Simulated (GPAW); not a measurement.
# The Zn K absorption edge of ZnAg with and without a core hole

ZnAg (space group Pm3̄m, No. 221), with a = 3.156 Å. The absorbing Zn atom has eight Ag at 2.73 Å and six Zn at 3.16 Å as nearest neighbours. GPAW gave the spectrum, with LDA and dipole transitions into the empty bands. Each line is drawn as a Gaussian of 1.67 eV full width that widens to 3.5 eV at 25 eV.

Both curves are for the same site and scaled to the same mean over the first 20 eV, so a change of the whole doesn't show. Each counts energy from its own Fermi level.

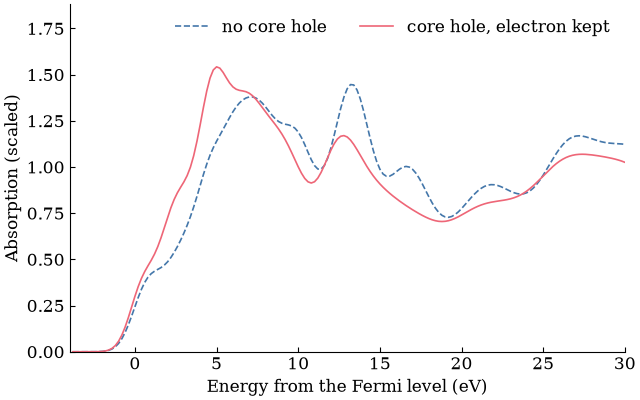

With the hole, the first 6 eV of the scaled curve hold 33 % more weight than without it. Point by point the curves differ by up to 27 % of the greatest height. A core hole attracts the excited electron and pulls the empty states of its atom down. Only 7.1 Å part a hole from its images, so a larger cell could change the shape somewhat.

Values given without a source come from calculations.

What the underlying runs cost (GPAW, LDA, ZnAg, cutoff 430 eV), all on 4 MPI ranks of Arm Neoverse V2, shared host:

| run | atoms | k-mesh | spectrum's k-mesh | empty bands | core hole | wall time |
| --- | --- | --- | --- | --- | --- | --- |
| SCF | 2 | 8×8×8 | – | – | – | 5.5 s |
| core-level spectrum | 2 | 11×11×11 | 8×8×8 | 22 | – | 13 s |
| core-level spectrum | 18 | 4×4×4 | 4×4×4 | 171 | XCH | 7.1 min |
